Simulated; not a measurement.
# Geometry relaxation, with input and output: CuO (part 1 of 2)

- system: CuO (4 atoms in the cell)
- method: DFT PBE+U, scalar-relativistic, plane waves, PAW, Ueff = 4 eV on Cu d, spin-polarised

The structure derives from an entry of the Crystallography Open Database. Figures and captions count atoms from 1; the log counts them from 0 in places.

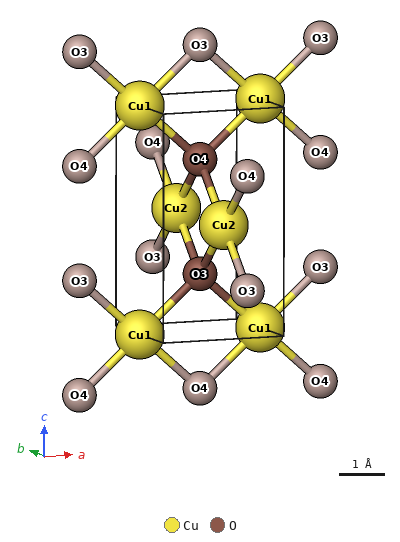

*The starting structure (ball-and-stick view of the cell of the calculation, seen slightly off an axis; neighbours outside the cell are drawn fainter; atoms are numbered from 1 in the order of the input).*

Near neighbours in the crystal (not all of them lie inside the picture): Cu has 4 O at 1.97 Å; O has 4 Cu at 1.97 Å.

### Input file
```yaml
crystal:
  lattice:
    - [2.1036806703, -2.0589100884, 0.1659794972]
    - [2.1036806703, 2.0589100884, 0.1659794972]
    - [-0.4141914382, 0.0, 5.2038569919]
  atoms:
    - { symbol: Cu, position: [0.0, 0.5, 0.0], spin: 0.63 }
    - { symbol: Cu, position: [0.5, 0.0, 0.5], spin: 0.63 }
    - { symbol: O, position: [0.5001797785, 0.4998202215, 0.25] }
    - { symbol: O, position: [0.4998202215, 0.5001797785, 0.75] }
basis:
  ecutwfc: 420
  ecutrho_ratio: 4
kpoints:
  mp_grid: { grid: [8, 8, 4] }
hamiltonian:
  xc: pbe
  hubbard:
    sites:
      - { species: Cu, l: d, u_eff: 4.0, starting_ns: start.occupation_matrices }
    ns_hold: { iters: 6 }
scf:
  occupations: { method: gaussian, width: 0.05 }
  lower_state_search: "off"
output:
  forces: true
  stress: true
  eigenvalues: true
  populations: true
magnetization:
  spin_polarized: true
relax:
  f_tol: 0.01
  max_steps: 40
  cell: { stress_tol: 0.1, fix: [volume] }
```

Launch command:
```bash
dft run input.yaml --threads 8 --pin off --max-ram 22528MiB --backend cpu --events-out ev --progress --plain --runs-dir out
```

### Log
```
Cu: projections on atomic orbitals take those of the free atom [Ne] 3s2 3p6 3d10 4s1, of charge +0.00 (hamiltonian.pseudopotentials.projection_atoms); the dataset's partial waves leave at most 2.0e-6 of an orbital's norm unspanned inside its sphere
O: projections on atomic orbitals take those of the free atom [He] 2s2 2p4, of charge +0.00 (hamiltonian.pseudopotentials.projection_atoms); the dataset's partial waves leave at most 1.9e-8 of an orbital's norm unspanned inside its sphere
hamiltonian.hubbard.sites[].starting_ns: atoms 0, 1 take their starting occupation matrices from start.occupation_matrices, whose run converged (SHA-256 )
Engine: dft, aarch64-unknown-linux-gnu
Pseudopotentials: kind: paw
Pseudopotential: Cu, paw, valence charge 19, recommended cutoff 420 eV (normal), Cu.paw
Pseudopotential: O, paw, valence charge 6, recommended cutoff 420 eV (normal), O.paw
Functional definition: PBE
  parameter kappa = 0.804
  parameter beta = 0.06672455060314922
  exchange = pbe_x(kappa = kappa, mu = beta*pi^2/3)
  correlation = pbe_c(beta = beta)
Crystal: 4 atoms, lattice volume = 45.362 Å³
Basis set: ecut = 420 eV, 853 PW (Γ), exchange–correlation on 40×40×72 points (8 copies of the dense FFT grid, shifted against one another)
Bands: 31, of which v1, the nominal top of the filled ones, is band 25 counted from 1 (24 counted from 0)
Symmetry: 4 space group operations
Space group: C2/c (ITA 15), of the structure as read, at distance tolerance 3.6e-5 Å
Magnetic group: BNS 15.85 (UNI 92), of the structure as read, at distance tolerance 3.6e-5 Å
k-points: 78 of 256
Non-local potential: Cu, projectors of the file, l = 0: 3, l = 1: 2, l = 2: 3, l = 3: 1
Non-local potential: O, projectors of the file, l = 0: 2, l = 1: 2, l = 2: 1
PAW form: soft (Blöchl's): semilocal exchange-correlation on the pseudo side does not see the compensation charge
PAW one-centre angular grid: Cu, 590 points (default); XC on 64 Gauss nodes
PAW one-centre angular grid: O, 110 points (default); XC on 64 Gauss nodes
Initial density: superposition of atomic densities (chi_scale 0.1, normalization cell, long waves kept (reshape's long-wave potential 0.00 eV rms))
Starting moments: Σ|m| = 1.26 μB on 2 of 4 sites
Initial wavefunctions: pseudopotential atomic-orbital guess
Functional: x = pbe(κ = 0.804, μ = 0.2195149727645171), c = pbe(β = 0.06672455060314922)
iter 1 solved again at ethr=7.86e-4 eV; its pass at ethr=3.10e-3 eV (dr2=3.93e-1 eV) is discarded
SCF iter   1: F=—  HF=-14380.362132 eV  |F-HF|=—  |Δ(HF+E_count)|=         —  Δρ=4.77e-2 (↑2.28e-2 ↓4.77e-2)  dr2=3.98e-1  dr2_m=2.83e-1  M=1.147 μB ∫|m|=1.170 μB  β_m=0.30  ethr=7.86e-4  ⟨swp⟩=1.0  Hψ=23137  notcnv=0
preconditioner: auto → Kerker (q_TF=auto, 2.773 Å⁻¹)  [metal: Δε(μ)=0.019 eV  Ē_g=12.987 eV  σ=0.050 eV  W_gap=0.22  n_scr=16 (ndim 8)  ℏωp=32.1 eV  f_vac=0.012  D(μ)=1.85/eV (n_scr^D=16)]
spin=Collinear: Kerker preconditioning applied to the charge; magnetization (m = ρ↑ − ρ↓) channel mixes plain (no charge-response kernel on spin).
SCF iter   2: F=—  HF=-14380.520711 eV  |F-HF|=—  |Δ(HF+E_count)|=   1.59e-1  Δρ=3.50e-2 (↑2.05e-2 ↓3.50e-2)  dr2=2.45e-1  dr2_m=1.42e-1  M=1.437 μB ∫|m|=1.464 μB  β_m=0.30  ethr=7.86e-4  ⟨swp⟩=2.5  Hψ=7282  notcnv=0
SCF iter   3: F=—  HF=-14380.662739 eV  |F-HF|=—  |Δ(HF+E_count)|=   1.42e-1  Δρ=2.99e-2 (↑1.63e-2 ↓2.99e-2)  dr2=1.80e-1  dr2_m=1.13e-1  M=1.578 μB ∫|m|=1.609 μB  β_m=1.00  ethr=4.91e-4  ⟨swp⟩=2.0  Hψ=6741  notcnv=0  defer=219
SCF iter   4: F=—  HF=-14380.813556 eV  |F-HF|=—  |Δ(HF+E_count)|=   1.51e-1  Δρ=7.77e-3 (↑5.07e-3 ↓7.77e-3)  dr2=9.03e-3  dr2_m=1.19e-2  M=1.691 μB ∫|m|=1.742 μB  β_m=1.00  ethr=3.60e-4  ⟨swp⟩=2.4  Hψ=8674  notcnv=0  defer=230
SCF iter   5: F=—  HF=-14380.839372 eV  |F-HF|=—  |Δ(HF+E_count)|=   2.58e-2  Δρ=5.75e-3 (↑3.30e-3 ↓5.75e-3)  dr2=1.24e-2  dr2_m=5.38e-3  M=1.760 μB ∫|m|=1.820 μB  β_m=1.00  ethr=1.81e-5  ⟨swp⟩=2.0  Hψ=9147  notcnv=0  defer=235
SCF iter   6: F=—  HF=-14380.863534 eV  |F-HF|=—  |Δ(HF+E_count)|=   2.42e-2  Δρ=8.04e-3 (↑3.30e-3 ↓8.04e-3)  dr2=3.87e-2  dr2_m=2.53e-3  M=1.755 μB ∫|m|=1.818 μB  β_m=0.30  ethr=1.81e-5  ⟨swp⟩=2.0  Hψ=8780  notcnv=0  defer=235
SCF iter   7: F=—  HF=-14380.874244 eV  |F-HF|=—  |Δ(HF+E_count)|=   1.07e-2  Δρ=2.06e-3 (↑2.02e-3 ↓2.06e-3)  dr2=3.54e-3  dr2_m=3.78e-4  M=1.772 μB ∫|m|=1.838 μB  β_m=1.00  ethr=1.81e-5  ⟨swp⟩=2.1  Hψ=7114  notcnv=0  defer=236
Mixer restart at iter 7: flushing history
SCF iter   8: F=—  HF=-14380.882726 eV  |F-HF|=—  |Δ(HF+E_count)|=         —  Δρ=1.85e-3 (↑1.85e-3 ↓1.16e-3)  dr2=2.16e-3  dr2_m=1.74e-4  M=1.784 μB ∫|m|=1.852 μB  β_m=1.00  ethr=7.07e-6  ⟨swp⟩=1.0  Hψ=4887  notcnv=0  defer=236
SCF iter   9: F=—  HF=-14380.887225 eV  |F-HF|=—  |Δ(HF+E_count)|=   4.50e-3  Δρ=1.42e-3 (↑1.42e-3 ↓5.66e-4)  dr2=9.46e-4  dr2_m=1.45e-4  M=1.796 μB ∫|m|=1.865 μB  β_m=1.00  ethr=4.32e-6  ⟨swp⟩=1.0  Hψ=4585  notcnv=0  defer=236
SCF iter  10: F=—  HF=-14380.889518 eV  |F-HF|=—  |Δ(HF+E_count)|=   2.29e-3  Δρ=7.76e-4 (↑7.76e-4 ↓2.79e-4)  dr2=2.45e-4  dr2_m=7.46e-5  M=1.804 μB ∫|m|=1.875 μB  β_m=1.00  ethr=1.89e-6  ⟨swp⟩=2.2  Hψ=6816  notcnv=0  defer=236
SCF iter  11: F=—  HF=-14380.890942 eV  |F-HF|=—  |Δ(HF+E_count)|=   1.42e-3  Δρ=9.90e-4 (↑3.27e-4 ↓9.90e-4)  dr2=2.69e-4  dr2_m=1.05e-4  M=1.814 μB ∫|m|=1.886 μB  β_m=1.00  ethr=4.90e-7  ⟨swp⟩=2.0  Hψ=7021  notcnv=0  defer=236
SCF iter  12: F=—  HF=-14380.891955 eV  |F-HF|=—  |Δ(HF+E_count)|=   1.01e-3  Δρ=5.57e-4 (↑3.60e-4 ↓5.57e-4)  dr2=1.66e-4  dr2_m=5.06e-5  M=1.820 μB ∫|m|=1.894 μB  β_m=1.00  ethr=4.90e-7  ⟨swp⟩=2.2  Hψ=7401  notcnv=0  defer=236
SCF iter  13: F=—  HF=-14380.892547 eV  |F-HF|=—  |Δ(HF+E_count)|=   5.92e-4  Δρ=4.09e-4 (↑2.94e-4 ↓4.09e-4)  dr2=1.26e-4  dr2_m=2.45e-5  M=1.825 μB ∫|m|=1.899 μB  β_m=1.00  ethr=3.32e-7  ⟨swp⟩=2.1  Hψ=6819  notcnv=0  defer=236
SCF iter  14: F=—  HF=-14380.892942 eV  |F-HF|=—  |Δ(HF+E_count)|=   3.95e-4  Δρ=2.66e-4 (↑1.87e-4 ↓2.66e-4)  dr2=3.40e-5  dr2_m=4.19e-6  M=1.826 μB ∫|m|=1.901 μB  β_m=0.30  ethr=2.53e-7  ⟨swp⟩=2.0  Hψ=7728  notcnv=0  defer=236
Mixer restart at iter 14: flushing history
spin-set hold released at iteration 14 (site moments contracting): the magnetisation degrees of freedom join the quasi-Newton model from the next iteration; the mixer history was flushed
SCF iter  15: F=—  HF=-14380.893206 eV  |F-HF|=—  |Δ(HF+E_count)|=   2.64e-4  Δρ=6.02e-4 (↑1.96e-4 ↓6.02e-4)  dr2=1.46e-4  dr2_m=3.02e-5  M=1.830 μB ∫|m|=1.906 μB  β_m=0.65  ethr=6.81e-8  ⟨swp⟩=2.0  Hψ=8294  notcnv=0  defer=236
SCF iter  16: F=—  HF=-14380.893501 eV  |F-HF|=—  |Δ(HF+E_count)|=   2.95e-4  Δρ=6.13e-4 (↑2.56e-4 ↓6.13e-4)  dr2=1.04e-4  dr2_m=6.43e-5  M=1.835 μB ∫|m|=1.912 μB  β_m=0.76  ethr=6.81e-8  ⟨swp⟩=2.0  Hψ=8320  notcnv=0  defer=236
SCF iter  17: F=—  HF=-14380.893645 eV  |F-HF|=—  |Δ(HF+E_count)|=   1.44e-4  Δρ=6.69e-4 (↑1.62e-4 ↓6.69e-4)  dr2=1.83e-4  dr2_m=3.95e-5  M=1.844 μB ∫|m|=1.922 μB  β_m=0.78  ethr=6.81e-8  ⟨swp⟩=2.0  Hψ=8325  notcnv=0  defer=236
SCF iter  18: F=—  HF=-14380.893606 eV  |F-HF|=—  |Δ(HF+E_count)|=   3.97e-5  Δρ=9.88e-5 (↑9.88e-5 ↓4.41e-5)  dr2=3.84e-6  dr2_m=5.90e-7  M=1.844 μB ∫|m|=1.921 μB  β_m=0.80  ethr=6.81e-8  ⟨swp⟩=2.0  Hψ=8479  notcnv=0  defer=236
SCF iter  19: F=—  HF=-14380.893606 eV  |F-HF|=—  |Δ(HF+E_count)|=   3.10e-7  Δρ=4.51e-5 (↑2.07e-5 ↓4.51e-5)  dr2=9.65e-7  dr2_m=1.04e-7  M=1.843 μB ∫|m|=1.921 μB  β_m=0.90  ethr=7.67e-9  ⟨swp⟩=2.0  Hψ=7057  notcnv=0  defer=236
iter 20 did not close the SCF: its close was put off for a magnetic moment that had not settled (scf_convergence_deferred on its scf_iter line)
SCF iter  20: F=-14380.893606 eV  HF=-14380.893606 eV  |F-HF|=4.41e-9  |Δ(HF+E_count)|=   1.79e-8  Δρ=1.16e-5 (↑9.37e-6 ↓1.16e-5)  dr2=8.14e-8  dr2_m=2.36e-8  M=1.843 μB ∫|m|=1.921 μB  β_m=0.93  ethr=2.00e-10  ⟨swp⟩=6.7  Hψ=20163  notcnv=0
iter 21 did not close the SCF: its close was put off until two iterations running show no level that it waits for move by more than its bar (scf_convergence_deferred on its scf_iter line)
SCF iter  21: F=-14380.893606 eV  HF=-14380.893606 eV  |F-HF|=2.39e-9  |Δ(HF+E_count)|=   2.83e-8  Δρ=4.77e-6 (↑2.37e-6 ↓4.77e-6)  dr2=1.74e-8  dr2_m=1.89e-9  M=1.844 μB ∫|m|=1.922 μB  β_m=0.97  ethr=1.63e-10  ⟨swp⟩=2.0  Hψ=14288  notcnv=0
SCF iter  22: F=-14380.893606 eV  HF=-14380.893606 eV  |F-HF|=7.39e-10  |Δ(HF+E_count)|=   2.02e-9  Δρ=1.54e-6 (↑8.53e-7 ↓1.54e-6)  dr2=1.07e-9  dr2_m=3.45e-10  M=1.844 μB ∫|m|=1.922 μB  ethr=3.49e-11  ⟨swp⟩=1.9  Hψ=13477  notcnv=0
SCF 1 converged in 22 iterations: F = -14380.893606 eV  dr2 = 1.07e-9
  greatest PAW one-centre occupation: 1.000 electrons in one spin orbital (limit 2), on the Cu atom at site 1 (counted from 0), in its partial waves of l = 0
relax step   1: F+E_penalty+E_count = -14380.89360596 eV  Δ(F+E_penalty+E_count) = +0.000e0 eV  max|allowed force component| = 2.800e-4 eV/Å  Δτ_max = 0.0000 Å  P = -0.076 GPa  Ω = 45.362 Å³  fix = [volume]  reactions: volume -0.076 GPa  (22 SCF iters, dr2 threshold 1.00e-7 eV, accepted)
Initial density: handed on by an earlier stage of this run
Starting moments: Σ|m| = 1.26 μB on 2 of 4 sites; this step starts from the density that it was given
Initial wavefunctions: those handed on with the density
iter 1 solved again at ethr=6.38e-9 eV; its pass at ethr=3.10e-3 eV (dr2=3.19e-6 eV) is discarded
SCF iter   1: F=—  HF=-14380.893700 eV  |F-HF|=—  |Δ(HF+E_count)|=         —  Δρ=1.06e-4 (↑5.49e-5 ↓1.06e-4)  dr2=2.13e-6  dr2_m=1.26e-6  M=1.843 μB ∫|m|=1.921 μB  β_m=0.30  ethr=6.38e-9  ⟨swp⟩=3.0  Hψ=23854  notcnv=0
preconditioner: auto → Kerker (q_TF=auto, 2.773 Å⁻¹)  [metal: Δε(μ)=0.046 eV  Ē_g=12.959 eV  σ=0.050 eV  W_gap=0.48  n_scr=16 (ndim 8)  ℏωp=32.1 eV  f_vac=0.064  D(μ)=0.98/eV (n_scr^D=2)]
spin=Collinear: Kerker preconditioning applied to the charge; magnetization (m = ρ↑ − ρ↓) channel mixes plain (no charge-response kernel on spin).
SCF iter   2: F=—  HF=-14380.893701 eV  |F-HF|=—  |Δ(HF+E_count)|=   1.69e-6  Δρ=7.63e-5 (↑4.01e-5 ↓7.63e-5)  dr2=1.02e-6  dr2_m=6.74e-7  M=1.843 μB ∫|m|=1.921 μB  β_m=0.65  ethr=4.27e-9  ⟨swp⟩=1.0  Hψ=4852  notcnv=0
SCF iter   3: F=—  HF=-14380.893703 eV  |F-HF|=—  |Δ(HF+E_count)|=   2.16e-6  Δρ=1.90e-5 (↑8.74e-6 ↓1.90e-5)  dr2=1.82e-7  dr2_m=2.13e-8  M=1.843 μB ∫|m|=1.921 μB  β_m=0.62  ethr=2.03e-9  ⟨swp⟩=2.1  Hψ=8020  notcnv=0
SCF iter   4: F=—  HF=-14380.893703 eV  |F-HF|=—  |Δ(HF+E_count)|=   1.91e-8  Δρ=1.71e-5 (↑6.41e-6 ↓1.71e-5)  dr2=1.37e-7  dr2_m=1.76e-8  M=1.843 μB ∫|m|=1.921 μB  β_m=0.49  ethr=3.64e-10  ⟨swp⟩=2.0  Hψ=8388  notcnv=0
SCF iter   5: F=—  HF=-14380.893703 eV  |F-HF|=—  |Δ(HF+E_count)|=   1.46e-8  Δρ=6.60e-6 (↑2.89e-6 ↓6.60e-6)  dr2=2.13e-8  dr2_m=2.71e-9  M=1.843 μB ∫|m|=1.921 μB  β_m=0.75  ethr=2.74e-10  ⟨swp⟩=2.0  Hψ=7041  notcnv=0
SCF iter   6: F=—  HF=-14380.893703 eV  |F-HF|=—  |Δ(HF+E_count)|=   5.52e-9  Δρ=7.01e-7 (↑5.17e-7 ↓7.01e-7)  dr2=5.64e-10  dr2_m=1.01e-11  M=1.843 μB ∫|m|=1.921 μB  β_m=0.84  ethr=4.26e-11  ⟨swp⟩=2.1  Hψ=6796  notcnv=0
SCF iter   7: F=—  HF=-14380.893703 eV  |F-HF|=—  |Δ(HF+E_count)|=  3.09e-10  Δρ=6.41e-7 (↑2.33e-7 ↓6.41e-7)  dr2=2.22e-10  dr2_m=2.81e-11  M=1.843 μB ∫|m|=1.921 μB  β_m=0.84  ethr=1.13e-12  ⟨swp⟩=1.0  Hψ=12623  notcnv=0
Mixer restart at iter 7: flushing history
SCF iter   8: F=—  HF=-14380.893703 eV  |F-HF|=—  |Δ(HF+E_count)|=         —  Δρ=6.59e-7 (↑2.30e-7 ↓6.59e-7)  dr2=2.15e-10  dr2_m=3.23e-11  M=1.843 μB ∫|m|=1.921 μB  β_m=0.84  ethr=1.00e-12  ⟨swp⟩=1.0  Hψ=4836  notcnv=0
SCF iter   9: F=—  HF=-14380.893705 eV  |F-HF|=—  |Δ(HF+E_count)|=   1.41e-6  Δρ=2.01e-5 (↑3.82e-6 ↓2.01e-5)  dr2=6.61e-8  dr2_m=4.73e-8  M=1.843 μB ∫|m|=1.921 μB  β_m=0.92  ethr=1.00e-12  ⟨swp⟩=2.6  Hψ=10204  notcnv=0
SCF iter  10: F=—  HF=-14380.893705 eV  |F-HF|=—  |Δ(HF+E_count)|=   4.03e-7  Δρ=1.26e-5 (↑5.48e-6 ↓1.26e-5)  dr2=4.37e-8  dr2_m=1.18e-8  M=1.843 μB ∫|m|=1.921 μB  β_m=0.96  ethr=1.00e-12  ⟨swp⟩=4.5  Hψ=16168  notcnv=0
SCF iter  11: F=—  HF=-14380.893705 eV  |F-HF|=—  |Δ(HF+E_count)|=   1.65e-7  Δρ=2.63e-5 (↑9.78e-6 ↓2.63e-5)  dr2=3.49e-7  dr2_m=3.83e-8  M=1.843 μB ∫|m|=1.921 μB  β_m=0.77  ethr=1.00e-12  ⟨swp⟩=4.8  Hψ=17381  notcnv=0  recentre
SCF iter  12: F=-14380.893705 eV  HF=-14380.893705 eV  |F-HF|=1.95e-9  |Δ(HF+E_count)|=   7.14e-8  Δρ=2.30e-6 (↑1.34e-6 ↓2.30e-6)  dr2=2.69e-9  dr2_m=1.83e-10  M=1.843 μB ∫|m|=1.921 μB  ethr=1.00e-12  ⟨swp⟩=1.0  Hψ=16711  notcnv=0
SCF 2 converged in 12 iterations: F = -14380.893705 eV  dr2 = 2.69e-9
[... from here on the iterations of each SCF are left out, up to the last one ...]
relax step   2: F+E_penalty+E_count = -14380.89370535 eV  Δ(F+E_penalty+E_count) = -9.940e-5 eV  max|allowed force component| = 1.916e-4 eV/Å  Δτ_max = 0.0001 Å  P = -0.027 GPa  Ω = 45.362 Å³  energy of the carried Pulay correction = +4.982e-6 eV  fix = [volume]  reactions: volume -0.027 GPa  (12 SCF iters, dr2 threshold 1.02e-7 eV, accepted)
Basis set: ecut = 420 eV, 845 PW (Γ), exchange–correlation on 40×40×72 points (8 copies of the dense FFT grid, shifted against one another)
preconditioner: auto → none  [insulator: Δε(μ)=0.051 eV  Ē_g=12.961 eV  σ=0.050 eV  W_gap=0.53  n_scr=16 (ndim 8)  ℏωp=32.1 eV  f_vac=0.064  D(μ)=0.96/eV (n_scr^D=2)  ε∞_Penn≈7.2]
SCF 3 converged in 12 iterations: F = -14380.893827 eV  dr2 = 1.41e-9
relax step   3: F+E_penalty+E_count = -14380.89382674 eV  Δ(F+E_penalty+E_count) = -1.214e-4 eV  max|allowed force component| = 1.272e-5 eV/Å  Δτ_max = 0.0003 Å  P = +0.024 GPa  Ω = 45.362 Å³  energy of the carried Pulay correction = +7.585e-6 eV  fix = [volume]  reactions: volume +0.024 GPa  (12 SCF iters, dr2 threshold 3.45e-8 eV, accepted)
Initial wavefunctions: pseudopotential atomic-orbital guess (no wavefunctions were taken with the density)
preconditioner: auto → none  [insulator: Δε(μ)=0.051 eV  Ē_g=12.960 eV  σ=0.050 eV  W_gap=0.53  n_scr=16 (ndim 8)  ℏωp=32.1 eV  f_vac=0.065  D(μ)=0.96/eV (n_scr^D=2)  ε∞_Penn≈7.2]
SCF 4 converged in 12 iterations: F = -14380.893967 eV  dr2 = 1.19e-11
```

Run time: the PBE+U fixed-volume relaxation behind this (4 atoms in its input) took 17 s (wall time) on 8 threads of Arm Neoverse V1, with a peak memory of 0.6 GiB. The host was shared, and the program was a development build.
